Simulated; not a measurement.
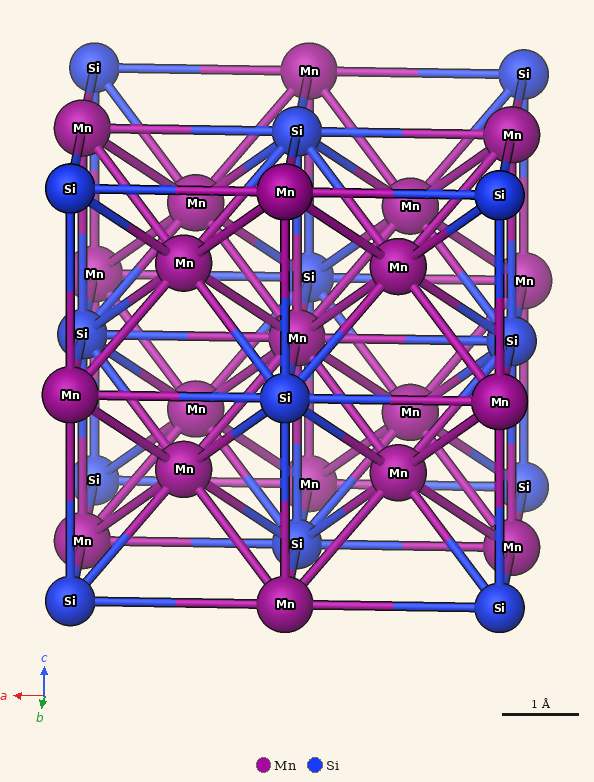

**Figure 1.** The structure (ball-and-stick view of the cell 4 times as large as that of the calculation, set on its symmetry axes, seen at an oblique angle).

Mn3Si: single-point calculation (part 1 of 2)

The run: single-point calculation of Mn3Si (4 atoms in the cell). Method and program: DFT LDA, scalar-relativistic, plane waves, PAW.

The structure derives from an entry of the Crystallography Open Database. It belongs to a series of runs on one base structure; here: flat spin spiral, q = 1 K. Figures and captions count atoms from 1; the log counts them from 0 in places.

## Input
```yaml
crystal:
  lattice:
    - [0.0, 2.8609998623, 2.8609998623]
    - [2.8609998623, 0.0, 2.8609998623]
    - [2.8609998623, 2.8609998623, 0.0]
  atoms:
    - { symbol: Mn, position: [0.5, 0.5, 0.5], spin: 2.64, spin_axis: [1.0, 0.0, 0.0] }
    - { symbol: Mn, position: [0.25, 0.25, 0.25], spin: 0.8, spin_axis: [-1.0, 0.0, 0.0] }
    - { symbol: Mn, position: [0.75, 0.75, 0.75], spin: 0.8, spin_axis: [-1.0, 0.0, 0.0] }
    - { symbol: Si, position: [0.0, 0.0, 0.0] }
basis:
  ecutwfc: 420
  ecutrho_ratio: 4
kpoints:
  mp_grid: { grid: [10, 10, 10] }
hamiltonian:
  xc: lda
scf:
  occupations: { method: gaussian, width: 0.05 }
output:
  forces: true
  stress: false
  eigenvalues: true
  populations: true
magnetization:
  noncollinear: true
  spin_orbit: false
  spin_spiral: { q: [0.375, 0.375, 0.75] }
```

Hardware: 4 threads of Arm Neoverse V2, 24 GiB of memory available, shared host.

Run as:
```bash
dft run input.yaml --threads 4 --pin off --max-ram 9216MiB --backend cpu --events-out ev --progress --plain --runs-dir out
```

## What the program printed
```
Engine: dft, aarch64-unknown-linux-gnu
Pseudopotentials: kind: paw
Pseudopotential: Mn, paw, valence charge 15, recommended cutoff 420 eV (normal), Mn.paw
Pseudopotential: Si, paw, valence charge 4, recommended cutoff 420 eV (normal), Si.paw
Functional definition: SPW92
  exchange = slater_x
  correlation = pw_c
Crystal: 4 atoms, lattice volume = 46.836 Å³
Basis set: ecut = 420 eV, 941 PW (Γ)
Bands: 60, of which v1, the nominal top of the filled ones, is band 49 counted from 1 (48 counted from 0)
Symmetry: 4 space group operations
k-points: 171 of 1000
Spin spiral: q = (0.375, 0.375, 0.75) of the reciprocal vectors; moments are told in the frame that turns with it, a site's in that at the site
Non-local potential: Mn, projectors of the file, l = 0: 3, l = 1: 2, l = 2: 3, l = 3: 1
Non-local potential: Si, projectors of the file, l = 0: 2, l = 1: 2, l = 2: 2
PAW form: soft (Blöchl's): semilocal exchange-correlation on the pseudo side does not see the compensation charge
PAW frozen core: Mn, regenerated for the run's functional, and the local potential with it (the file was generated under x = pbe(κ = 0.804, μ = 0.2195149727645171), c = pbe(β = 0.06672455060314922))
PAW frozen core: Si, regenerated for the run's functional, and the local potential with it (the file was generated under x = pbe(κ = 0.804, μ = 0.2195149727645171), c = pbe(β = 0.06672455060314922))
PAW one-centre angular grid: Mn, 590 points (default); XC on 64 Gauss nodes
PAW one-centre angular grid: Si, 110 points (default); XC on 64 Gauss nodes
Initial density: superposition of atomic densities (chi_scale 0.1, normalization cell)
Starting moments: Σ|m| = 4.24 μB on 3 of 4 sites
Initial wavefunctions: pseudopotential atomic-orbital guess
Functional: x = slater, c = lda
SCF iter   1: F=—  HF=-12133.858037 eV  |F-HF|=—  |Δ(HF+E_count)|=         —  Δρ=7.81e-2  dr2=1.91e0  dr2_m=3.87e-1  ethr=3.10e-3  |M|=8.95e-1 ∫|m|=3.38e0 μB  |m|>n=0.0e0 m-floor=0.0e0 τ_xc=1.8e-17  β_m=0.30  ⟨swp⟩=7.0  Hψ=47696  notcnv=0
preconditioner: auto → Kerker (q_TF=auto, 2.749 Å⁻¹)  [metal: Δε(μ)=0.001 eV  Ē_g=4.288 eV  σ=0.050 eV  W_gap=0.02  n_scr=14 (ndim 8)  ℏωp=27.1 eV  f_vac=0.000  D(μ)=5.94/eV (n_scr^D=88)]
spin=Noncollinear: Kerker preconditioning applied to the charge; magnetization (m_x, m_y, m_z) channels mix plain (no charge-response kernel on spin).
SCF iter   2: F=—  HF=-12133.603753 eV  |F-HF|=—  |Δ(HF+E_count)|=   2.54e-1  Δρ=5.23e-2  dr2=1.26e0  dr2_m=1.24e-1  ethr=3.10e-3  |M|=9.96e-1 ∫|m|=3.52e0 μB  |m|>n=0.0e0 m-floor=0.0e0 τ_xc=1.4e-17  β_m=0.30  ⟨swp⟩=3.0  Hψ=17490  notcnv=0  defer=464
SCF iter   3: F=—  HF=-12133.621082 eV  |F-HF|=—  |Δ(HF+E_count)|=   1.73e-2  Δρ=7.56e-2  dr2=2.81e0  dr2_m=1.87e-1  ethr=2.58e-3  |M|=9.03e-1 ∫|m|=3.25e0 μB  |m|>n=0.0e0 m-floor=0.0e0 τ_xc=1.2e-17  β_m=0.30  ⟨swp⟩=3.5  Hψ=18105  notcnv=0  defer=443
SCF iter   4: F=—  HF=-12133.489951 eV  |F-HF|=—  |Δ(HF+E_count)|=   1.31e-1  Δρ=2.06e-2  dr2=2.42e-1  dr2_m=4.21e-2  ethr=2.58e-3  |M|=1.03e0 ∫|m|=3.44e0 μB  |m|>n=0.0e0 m-floor=0.0e0 τ_xc=1.0e-17  β_m=0.30  ⟨swp⟩=3.1  Hψ=15448  notcnv=0  defer=429
SCF iter   5: F=—  HF=-12133.452395 eV  |F-HF|=—  |Δ(HF+E_count)|=   3.76e-2  Δρ=1.45e-2  dr2=6.86e-2  dr2_m=2.60e-2  ethr=4.94e-4  |M|=1.05e0 ∫|m|=3.40e0 μB  |m|>n=0.0e0 m-floor=0.0e0 τ_xc=9.9e-18  β_m=0.30  ⟨swp⟩=3.1  Hψ=20628  notcnv=0  defer=436
SCF iter   6: F=—  HF=-12133.453661 eV  |F-HF|=—  |Δ(HF+E_count)|=   1.27e-3  Δρ=1.24e-2  dr2=9.09e-3  dr2_m=1.87e-2  ethr=1.40e-4  |M|=1.09e0 ∫|m|=3.39e0 μB  |m|>n=0.0e0 m-floor=0.0e0 τ_xc=9.6e-18  β_m=0.30  ⟨swp⟩=3.0  Hψ=14499  notcnv=0  defer=453
SCF iter   7: F=—  HF=-12133.456309 eV  |F-HF|=—  |Δ(HF+E_count)|=   2.65e-3  Δρ=1.05e-2  dr2=2.82e-3  dr2_m=1.32e-2  ethr=1.86e-5  |M|=1.11e0 ∫|m|=3.36e0 μB  |m|>n=0.0e0 m-floor=0.0e0 τ_xc=9.6e-18  β_m=0.30  ⟨swp⟩=2.8  Hψ=16639  notcnv=0  defer=453
SCF iter   8: F=—  HF=-12133.459517 eV  |F-HF|=—  |Δ(HF+E_count)|=   3.21e-3  Δρ=9.11e-3  dr2=1.01e-4  dr2_m=9.87e-3  ethr=5.75e-6  |M|=1.13e0 ∫|m|=3.34e0 μB  |m|>n=0.0e0 m-floor=0.0e0 τ_xc=9.7e-18  β_m=0.30  ⟨swp⟩=2.1  Hψ=13320  notcnv=0  defer=453
SCF iter   9: F=—  HF=-12133.461641 eV  |F-HF|=—  |Δ(HF+E_count)|=   2.12e-3  Δρ=8.16e-3  dr2=6.29e-4  dr2_m=7.84e-3  ethr=2.06e-7  |M|=1.16e0 ∫|m|=3.32e0 μB  |m|>n=0.0e0 m-floor=0.0e0 τ_xc=9.5e-18  β_m=0.30  ⟨swp⟩=3.0  Hψ=22888  notcnv=0  defer=454
SCF iter  10: F=—  HF=-12133.462915 eV  |F-HF|=—  |Δ(HF+E_count)|=   1.27e-3  Δρ=7.49e-3  dr2=2.25e-5  dr2_m=6.55e-3  ethr=2.06e-7  |M|=1.18e0 ∫|m|=3.30e0 μB  |m|>n=0.0e0 m-floor=0.0e0 τ_xc=9.8e-18  β_m=0.30  ⟨swp⟩=2.4  Hψ=19386  notcnv=0  defer=449
SCF iter  11: F=—  HF=-12133.463863 eV  |F-HF|=—  |Δ(HF+E_count)|=   9.48e-4  Δρ=6.90e-3  dr2=1.85e-5  dr2_m=5.52e-3  ethr=4.59e-8  |M|=1.20e0 ∫|m|=3.28e0 μB  |m|>n=0.0e0 m-floor=0.0e0 τ_xc=9.9e-18  β_m=0.30  ⟨swp⟩=2.9  Hψ=20015  notcnv=0  defer=446
SCF iter  12: F=—  HF=-12133.464578 eV  |F-HF|=—  |Δ(HF+E_count)|=   7.16e-4  Δρ=6.42e-3  dr2=3.08e-5  dr2_m=4.77e-3  ethr=3.78e-8  |M|=1.22e0 ∫|m|=3.26e0 μB  |m|>n=0.0e0 m-floor=0.0e0 τ_xc=9.9e-18  β_m=0.30  ⟨swp⟩=3.1  Hψ=22420  notcnv=0  defer=446
SCF iter  13: F=—  HF=-12133.465182 eV  |F-HF|=—  |Δ(HF+E_count)|=   6.04e-4  Δρ=5.87e-3  dr2=3.86e-4  dr2_m=3.98e-3  ethr=3.78e-8  |M|=1.23e0 ∫|m|=3.24e0 μB  |m|>n=0.0e0 m-floor=0.0e0 τ_xc=9.7e-18  β_m=0.30  ⟨swp⟩=3.0  Hψ=26047  notcnv=0  defer=446
SCF iter  14: F=—  HF=-12133.465598 eV  |F-HF|=—  |Δ(HF+E_count)|=   4.16e-4  Δρ=5.71e-3  dr2=7.74e-5  dr2_m=3.75e-3  ethr=3.78e-8  |M|=1.25e0 ∫|m|=3.22e0 μB  |m|>n=0.0e0 m-floor=0.0e0 τ_xc=9.5e-18  β_m=0.30  ⟨swp⟩=3.0  Hψ=25643  notcnv=0  defer=446
SCF iter  15: F=—  HF=-12133.465995 eV  |F-HF|=—  |Δ(HF+E_count)|=   3.97e-4  Δρ=5.39e-3  dr2=6.49e-5  dr2_m=3.34e-3  ethr=3.78e-8  |M|=1.27e0 ∫|m|=3.20e0 μB  |m|>n=0.0e0 m-floor=0.0e0 τ_xc=9.9e-18  β_m=0.30  ⟨swp⟩=2.9  Hψ=21603  notcnv=0  defer=446
Mixer restart at iter 15: flushing history
spin-set hold released at iteration 15 (site moments' squared step at or under half its running peak, from the soft ceiling on): the magnetisation degrees of freedom join the quasi-Newton model from the next iteration; the mixer history was flushed
SCF iter  16: F=—  HF=-12133.466344 eV  |F-HF|=—  |Δ(HF+E_count)|=   3.49e-4  Δρ=5.07e-3  dr2=1.73e-4  dr2_m=2.96e-3  ethr=3.78e-8  |M|=1.28e0 ∫|m|=3.19e0 μB  |m|>n=0.0e0 m-floor=0.0e0 τ_xc=9.7e-18  β_m=0.65  ⟨swp⟩=3.0  Hψ=18335  notcnv=0  defer=448
SCF iter  17: F=—  HF=-12133.467183 eV  |F-HF|=—  |Δ(HF+E_count)|=   8.39e-4  Δρ=4.68e-3  dr2=4.58e-3  dr2_m=2.50e-3  ethr=3.78e-8  |M|=1.32e0 ∫|m|=3.15e0 μB  |m|>n=0.0e0 m-floor=0.0e0 τ_xc=9.7e-18  β_m=0.07  ⟨swp⟩=3.0  Hψ=23210  notcnv=0  defer=456
SCF iter  18: F=—  HF=-12133.467336 eV  |F-HF|=—  |Δ(HF+E_count)|=   1.54e-4  Δρ=4.19e-3  dr2=6.86e-6  dr2_m=2.01e-3  ethr=3.78e-8  |M|=1.33e0 ∫|m|=3.13e0 μB  |m|>n=0.0e0 m-floor=0.0e0 τ_xc=9.9e-18  β_m=0.21  ⟨swp⟩=3.0  Hψ=23193  notcnv=0  defer=453
SCF iter  19: F=—  HF=-12133.468685 eV  |F-HF|=—  |Δ(HF+E_count)|=   1.35e-3  Δρ=2.67e-3  dr2=2.04e-5  dr2_m=8.19e-4  ethr=1.40e-8  |M|=1.43e0 ∫|m|=3.02e0 μB  |m|>n=0.0e0 m-floor=0.0e0 τ_xc=9.8e-18  β_m=0.54  ⟨swp⟩=4.0  Hψ=30385  notcnv=0  defer=452
SCF iter  20: F=—  HF=-12133.469753 eV  |F-HF|=—  |Δ(HF+E_count)|=   1.07e-3  Δρ=9.91e-4  dr2=1.18e-4  dr2_m=1.15e-4  ethr=1.40e-8  |M|=1.59e0 ∫|m|=2.85e0 μB  |m|>n=0.0e0 m-floor=0.0e0 τ_xc=9.5e-18  β_m=0.61  ⟨swp⟩=4.6  Hψ=32914  notcnv=0  defer=453
SCF iter  21: F=—  HF=-12133.469859 eV  |F-HF|=—  |Δ(HF+E_count)|=   1.06e-4  Δρ=5.28e-4  dr2=1.16e-4  dr2_m=2.96e-5  ethr=1.40e-8  |M|=1.64e0 ∫|m|=2.80e0 μB  |m|>n=0.0e0 m-floor=0.0e0 τ_xc=9.4e-18  β_m=0.66  ⟨swp⟩=3.9  Hψ=26044  notcnv=0  defer=456
SCF iter  22: F=—  HF=-12133.469870 eV  |F-HF|=—  |Δ(HF+E_count)|=   1.11e-5  Δρ=2.83e-4  dr2=9.16e-6  dr2_m=9.22e-6  ethr=1.40e-8  |M|=1.66e0 ∫|m|=2.77e0 μB  |m|>n=0.0e0 m-floor=0.0e0 τ_xc=9.3e-18  β_m=0.83  ⟨swp⟩=3.2  Hψ=24066  notcnv=0  defer=455
SCF iter  23: F=—  HF=-12133.469873 eV  |F-HF|=—  |Δ(HF+E_count)|=   2.90e-6  Δρ=9.68e-5  dr2=3.80e-7  dr2_m=1.08e-6  ethr=1.40e-8  |M|=1.65e0 ∫|m|=2.77e0 μB  |m|>n=0.0e0 m-floor=0.0e0 τ_xc=9.4e-18  β_m=0.92  ⟨swp⟩=2.8  Hψ=21016  notcnv=0  defer=457
SCF iter  24: F=—  HF=-12133.469873 eV  |F-HF|=—  |Δ(HF+E_count)|=   2.98e-7  Δρ=2.23e-5  dr2=6.70e-8  dr2_m=3.57e-8  ethr=2.04e-10  |M|=1.65e0 ∫|m|=2.77e0 μB  |m|>n=0.0e0 m-floor=0.0e0 τ_xc=9.3e-18  β_m=0.85  ⟨swp⟩=11.5  Hψ=62017  notcnv=0
iter 25 met the thresholds in force, and the SCF goes on: an eigenvalue changes by 0.92 meV, over its tolerance of 0.50 meV (output.eigenvalues, Limitations)
SCF iter  25: F=-12133.469873 eV  HF=-12133.469873 eV  |F-HF|=4.04e-8  |Δ(HF+E_count)|=   1.04e-8  Δρ=1.04e-5  dr2=4.61e-8  dr2_m=9.14e-9  ethr=1.37e-10  |M|=1.65e0 ∫|m|=2.77e0 μB  |m|>n=0.0e0 m-floor=0.0e0 τ_xc=9.7e-18  β_m=0.93  ⟨swp⟩=5.3  Hψ=40586  notcnv=0
SCF iter  26: F=-12133.469873 eV  HF=-12133.469873 eV  |F-HF|=3.80e-8  |Δ(HF+E_count)|=   7.45e-9  Δρ=8.86e-6  dr2=3.96e-8  dr2_m=1.13e-9  ethr=9.41e-11  |M|=1.65e0 ∫|m|=2.77e0 μB  |m|>n=0.0e0 m-floor=0.0e0 τ_xc=9.5e-18  ⟨swp⟩=3.3  Hψ=39400  notcnv=0
SCF 1 converged in 26 iterations: F = -12133.469873 eV  dr2 = 3.96e-8
  greatest PAW one-centre occupation: 1.000 electrons in one spin orbital (limit 2), on the Mn atom at site 0 (counted from 0), in its partial waves of l = 1
```
